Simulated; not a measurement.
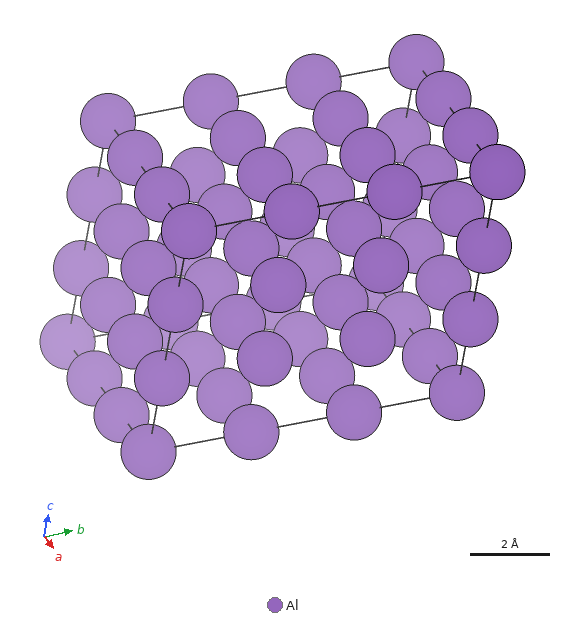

Figure 1. The structure as given in the input (spheres-only view of the cell of the calculation, seen slightly off an axis).

Single-point calculation, with input and output: Al

- system: Al (Fm-3m, 27 atoms in the cell)
- method: DFT, PBE, plane waves, PAW, no spin polarisation

The structure derives from a Materials Project entry.

### Input
```yaml
crystal:
  lattice:
    - [-6.0624313445, -6.0624313445, 0.0]
    - [0.0, -6.0624313445, 6.0624313445]
    - [-6.0624313445, 0.0, 6.0624313445]
  atoms:
    - { symbol: Al, position: [0.6666666667, 0.0, 0.0] }
    - { symbol: Al, position: [0.3333333333, 0.0, 0.0] }
    - { symbol: Al, position: [0.0, 0.0, 0.0] }
    - { symbol: Al, position: [0.6666666667, 0.3333333333, 0.0] }
    - { symbol: Al, position: [0.3333333333, 0.3333333333, 0.0] }
    - { symbol: Al, position: [0.0, 0.3333333333, 0.0] }
    - { symbol: Al, position: [0.6666666667, 0.6666666667, 0.0] }
    - { symbol: Al, position: [0.3333333333, 0.6666666667, 0.0] }
    - { symbol: Al, position: [0.0, 0.6666666667, 0.0] }
    - { symbol: Al, position: [0.6666666667, 0.0, 0.3333333333] }
    - { symbol: Al, position: [0.3333333333, 0.0, 0.3333333333] }
    - { symbol: Al, position: [0.0, 0.0, 0.3333333333] }
    - { symbol: Al, position: [0.6666666667, 0.3333333333, 0.3333333333] }
    - { symbol: Al, position: [0.3333333333, 0.3333333333, 0.3333333333] }
    - { symbol: Al, position: [0.0, 0.3333333333, 0.3333333333] }
    - { symbol: Al, position: [0.6666666667, 0.6666666667, 0.3333333333] }
    - { symbol: Al, position: [0.3333333333, 0.6666666667, 0.3333333333] }
    - { symbol: Al, position: [1.0, 0.6666666667, 0.3333333333] }
    - { symbol: Al, position: [0.6666666667, 0.0, 0.6666666667] }
    - { symbol: Al, position: [0.3333333333, 0.0, 0.6666666667] }
    - { symbol: Al, position: [0.0, 0.0, 0.6666666667] }
    - { symbol: Al, position: [0.6666666667, 0.3333333333, 0.6666666667] }
    - { symbol: Al, position: [0.3333333333, 0.3333333333, 0.6666666667] }
    - { symbol: Al, position: [1.0, 0.3333333333, 0.6666666667] }
    - { symbol: Al, position: [0.6666666667, 0.6666666667, 0.6666666667] }
    - { symbol: Al, position: [0.3333333333, 0.6666666667, 0.6666666667] }
    - { symbol: Al, position: [0.0, 0.6666666667, 0.6666666667] }
basis:
  ecutwfc: 420
  xc_grid: 2
kpoints:
  mp_grid: { grid: [2, 2, 2], shift: [0.0, 0.0, 0.0] }
hamiltonian:
  xc: pbe
scf:
  occupations: { method: gaussian, width: 0.1 }
output:
  forces: true
  eigenvalues: true
  stress: true
```

Machine: 4 threads of Intel Xeon (Granite Rapids), 32 GiB of memory available, shared host.

Command:
```bash
dft run input.yaml --threads 4 --pin off --max-ram 8192MiB --backend cpu --events-out ev --progress --plain --runs-dir out
```

### Output
```
Engine: dft, x86_64-unknown-linux-gnu
Pseudopotentials: kind: paw
Pseudopotential: Al, paw, valence charge 3, recommended cutoff 420 eV (normal), Al.paw
Functional definition: PBE
  parameter kappa = 0.804
  parameter beta = 0.06672455060314922
  exchange = pbe_x(kappa = kappa, mu = beta*pi^2/3)
  correlation = pbe_c(beta = beta)
Crystal: 27 atoms, lattice volume = 445.626 Å³
Basis set: ecut = 420 eV, 8657 PW (Γ), exchange–correlation on 120×120×120 points (8 copies of the dense FFT grid, shifted against one another)
Bands: 68, of which v1, the nominal top of the filled ones, is band 41 counted from 1 (40 counted from 0)
Symmetry: 1296 space group operations
Space group: Fm-3m (ITA 225), of the structure as read, at distance tolerance 7.6e-5 Å
k-points: 3 of 8
Non-local potential: Al, projectors of the file, l = 0: 2, l = 1: 2, l = 2: 1
PAW form: soft (Blöchl's): semilocal exchange-correlation on the pseudo side does not see the compensation charge
PAW one-centre angular grid: Al, 110 points (default); XC on 64 Gauss nodes
Initial density: superposition of atomic densities (neutral atoms: chi_scale 0, normalization atom), corrected by the library's trained network
Initial wavefunctions: pseudopotential atomic-orbital guess
Functional: x = pbe(κ = 0.804, μ = 0.2195149727645171), c = pbe(β = 0.06672455060314922)
SCF iter   1: F=—  HF=-14514.362036 eV  |F-HF|=—  |Δ(HF+E_count)|=         —  Δρ=1.59e-3  dr2=9.97e-3  ethr=1.77e-3  ⟨swp⟩=6.3  Hψ=872  notcnv=0
preconditioner: auto → Resta (q_TF=auto, 2.053 Å⁻¹)  ε∞=6.3  [insulator: Δε(μ)=1.044 eV  Ē_g=6.845 eV  σ=0.100 eV  W_gap=0.61  n_scr=58 (ndim 8)  ℏωp=15.8 eV  f_vac=0.000  D(μ)=18.75/eV (n_scr^D=168)  ε∞_Penn≈6.3]
SCF iter   2: F=—  HF=-14514.363152 eV  |F-HF|=—  |Δ(HF+E_count)|=   1.12e-3  Δρ=9.81e-4  dr2=3.86e-3  ethr=1.23e-5  ⟨swp⟩=2.0  Hψ=260  notcnv=0  defer=3
SCF iter   3: F=—  HF=-14514.362755 eV  |F-HF|=—  |Δ(HF+E_count)|=   3.97e-4  Δρ=3.07e-5  dr2=9.06e-7  ethr=4.76e-6  ⟨swp⟩=1.0  Hψ=167  notcnv=0
automatic band count: iteration 3 solves 65 bands in place of 68: the levels show a gap, and the empty bands left out lie too high to hold charge; the band table lists the bands solved (type scf.n_extra_bands for more)
SCF iter   4: F=—  HF=-14514.363420 eV  |F-HF|=—  |Δ(HF+E_count)|=   6.65e-4  Δρ=9.74e-6  dr2=1.15e-7  ethr=1.12e-9  ⟨swp⟩=2.0  Hψ=298  notcnv=0
iter 5 did not close the SCF: its close was put off for the readings that it lacked (scf_convergence_deferred on its scf_iter line)
SCF iter   5: F=-14514.363420 eV  HF=-14514.363420 eV  |F-HF|=5.38e-9  |Δ(HF+E_count)|=   2.33e-7  Δρ=1.35e-6  dr2=2.71e-9  ethr=1.42e-10  ⟨swp⟩=2.0  Hψ=293  notcnv=0
SCF iter   6: F=-14514.363420 eV  HF=-14514.363420 eV  |F-HF|=3.09e-11  |Δ(HF+E_count)|=   5.70e-9  Δρ=1.92e-7  dr2=1.66e-10  ethr=3.34e-12  ⟨swp⟩=4.7  Hψ=704  notcnv=0
SCF 1 converged in 6 iterations: F = -14514.363420 eV  dr2 = 1.66e-10
  greatest PAW one-centre occupation: 0.456 electrons in one spin orbital (limit 2), on the Al atom at site 26 (counted from 0), in its partial waves of l = 0
```

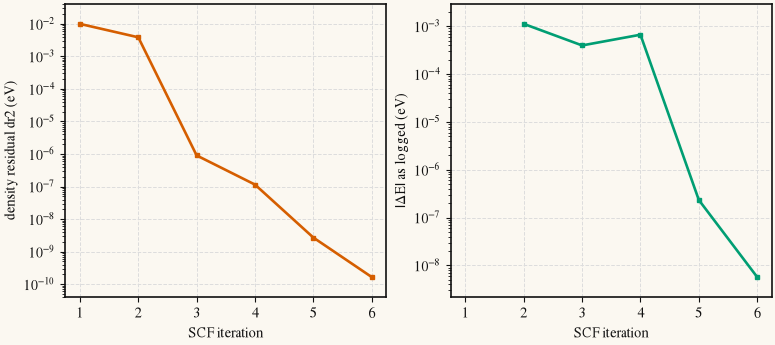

Figure 2. Convergence of the self-consistent field: density residual dr2 and size of the energy change against the SCF iteration. The residual falls at every step.

```
SCF converged after 6 iterations
Free energy (F): -14514.363420 eV
Harris-Foulkes:  -14514.363420 eV  (|F-HF|=3.09e-11)
Internal energy: -14514.269309 eV  (E = F + TS)
E sigma→0 (E₀):  -14514.316365 eV
Entropy (-TS):   -0.094111 eV (-3.486 meV/atom)
Fermi energy:    8.310721 eV
--- Per-component energies (eV) ---
  E_band       = 283.308022
  E_kinetic    = 611.142483
  E_local      = 266.235080  (includes V_loc(G=0)·N_el)
  E_nonlocal   = 281.607142
  E_hartree    = 2.569436
  E_xc         = -1072.912044
  E_vxc        = -781.805715  (∫ρ·V_xc dr)
  E_paw        = -12618.193482  (= ΣΔE_a)
  E_vpaw       = -99.009810  (= ΣTr[D̂ρ^β])
  E_aug_tail   = -0.000060  (compensation charges beyond the density's cutoff)
  E_ewald      = -1984.717865
  E_smearing   = -0.094111  (= −TS)
  E_closure    = -0.000000  (closes the sum)
  Σ components = -14514.363420   (vs F -14514.363420, Δ=0.00e0)
--- Forces (eV/Å), atoms counted from 1 ---
  atom   1  Al    -0.00000000    -0.00000000     0.00000000
  atom   2  Al    -0.00000000     0.00000000    -0.00000000
  atom   3  Al    -0.00000000    -0.00000000    -0.00000000
  atom   4  Al    -0.00000000    -0.00000000     0.00000000
  atom   5  Al    -0.00000000     0.00000000     0.00000000
  atom   6  Al    -0.00000000    -0.00000000     0.00000000
  atom   7  Al    -0.00000000     0.00000000     0.00000000
  atom   8  Al     0.00000000    -0.00000000     0.00000000
  atom   9  Al    -0.00000000    -0.00000000     0.00000000
  atom  10  Al    -0.00000000    -0.00000000     0.00000000
  atom  11  Al    -0.00000000     0.00000000     0.00000000
  atom  12  Al    -0.00000000     0.00000000     0.00000000
  atom  13  Al    -0.00000000     0.00000000     0.00000000
  atom  14  Al    -0.00000000    -0.00000000     0.00000000
  atom  15  Al    -0.00000000     0.00000000    -0.00000000
  atom  16  Al    -0.00000000    -0.00000000     0.00000000
  atom  17  Al    -0.00000000     0.00000000     0.00000000
  atom  18  Al    -0.00000000     0.00000000     0.00000000
  atom  19  Al    -0.00000000    -0.00000000    -0.00000000
  atom  20  Al    -0.00000000    -0.00000000    -0.00000000
  atom  21  Al    -0.00000000    -0.00000000    -0.00000000
  atom  22  Al    -0.00000000     0.00000000     0.00000000
  atom  23  Al    -0.00000000     0.00000000    -0.00000000
  atom  24  Al    -0.00000000     0.00000000    -0.00000000
  atom  25  Al    -0.00000000     0.00000000     0.00000000
  atom  26  Al    -0.00000000    -0.00000000    -0.00000000
  atom  27  Al    -0.00000000     0.00000000     0.00000000
  max |Σ_I F_I| component: 1.01e-24 eV/Å
--- Stress (GPa, compression-positive) ---
        0.463682       0.000000       0.000000
        0.000000       0.463682       0.000000
       -0.000000      -0.000000       0.463682
  P = ⅓ Tr σ = 0.4637 GPa (4.637 kbar)
--- Band table (eV) ---
  k-point 0: bands = ["-3.1858", "-0.1981", "-0.1981", "-0.1981", "-0.1981", "-0.1981", "-0.1981", "-0.1981", "-0.1981", "0.7817", "0.7817", "0.7817", "0.7817", "0.7817", "0.7817", "4.6360", "4.6360", "4.6360", "4.6360", "4.6360", "4.6360", "4.6360", "4.6360", "4.6360", "4.6360", "4.6360", "4.6360", "6.8630", "6.8630", "6.8630", "6.8630", "6.8630", "6.8630", "6.8630", "6.8630", "6.8630", "6.8630", "6.8630", "6.8630", "8.3308", "8.3308", "8.3308", "8.3308", "8.3308", "8.3308", "8.3308", "8.3308", "8.3308", "8.3308", "8.3308", "8.3308", "8.4324", "8.4324", "8.4324", "8.4324", "8.4324", "8.4324", "8.4324", "8.4324", "12.3082", "12.3082", "12.3082", "12.3082", "12.3082", "12.3082"]
  k-point 1: bands = ["-2.4330", "-2.4330", "-0.4449", "-0.4449", "-0.4449", "-0.4449", "-0.4449", "-0.4449", "1.5158", "1.5158", "1.5158", "1.5158", "1.5158", "1.5158", "3.3535", "3.4275", "3.4275", "3.4275", "3.4275", "3.4275", "3.4275", "3.5597", "5.2053", "5.2053", "5.2053", "5.2053", "5.2053", "5.2053", "5.4720", "5.4720", "5.4720", "5.4720", "5.4720", "5.4720", "7.2355", "7.2355", "7.2355", "7.2355", "7.2355", "7.2355", "8.9642", "8.9642", "8.9642", "8.9642", "8.9642", "8.9642", "9.4435", "9.4435", "9.4435", "9.4435", "9.4435", "9.4435", "10.9299", "10.9299", "10.9299", "10.9299", "10.9299", "10.9299", "10.9321", "10.9321", "10.9321", "10.9321", "10.9321", "10.9321", "11.5207"]
  k-point 2: bands = ["-2.1829", "-2.1829", "-1.1871", "-1.1871", "-1.1871", "-1.1871", "1.7567", "1.7567", "1.7567", "1.7567", "1.7567", "1.7567", "1.7567", "1.7567", "2.7247", "2.7247", "2.7247", "2.7247", "2.7247", "2.7247", "2.7247", "2.7247", "5.0210", "5.6069", "5.6069", "5.6069", "5.6069", "5.6069", "5.6069", "5.6069", "5.6069", "5.9411", "5.9411", "5.9411", "5.9411", "6.3362", "7.2863", "7.2863", "7.2863", "7.2863", "8.7106", "8.7106", "8.7106", "8.7106", "9.6357", "9.6357", "9.6357", "9.6357", "9.6357", "9.6357", "9.6357", "9.6357", "10.2943", "10.2943", "10.2943", "10.2943", "11.1031", "11.1031", "11.1031", "11.1031", "11.1031", "11.1031", "11.1031", "11.1031", "12.4086"]
```

### Summary

```json
{"quantity": "outcome", "value": "converged"}
{"quantity": "space group (tolerance 0.01 Å)", "value": "Fm-3m (225)"}
{"quantity": "electrons treated", "value": "81"}
{"quantity": "free energy", "value": "−14514.3634 eV"}
{"quantity": "Fermi energy", "value": "8.311 eV"}
{"quantity": "gap on the k-point mesh", "value": "none (metallic)"}
{"quantity": "pressure", "value": "0.46 GPa"}
{"quantity": "largest force (length of the vector)", "value": "under 0.001 eV/Å"}
{"quantity": "wall time", "value": "0.79 s (CPU time 2.6 s)"}
{"quantity": "peak memory", "value": "0.86 GiB"}
```

### Notes

Settings chosen away from the usual ones: kpoints.mp_grid.grid set to [2, 2, 2] (from [6, 6, 6]). These settings are looser than, or depart from, a standard set-up, so the numbers are not reference values for this system.
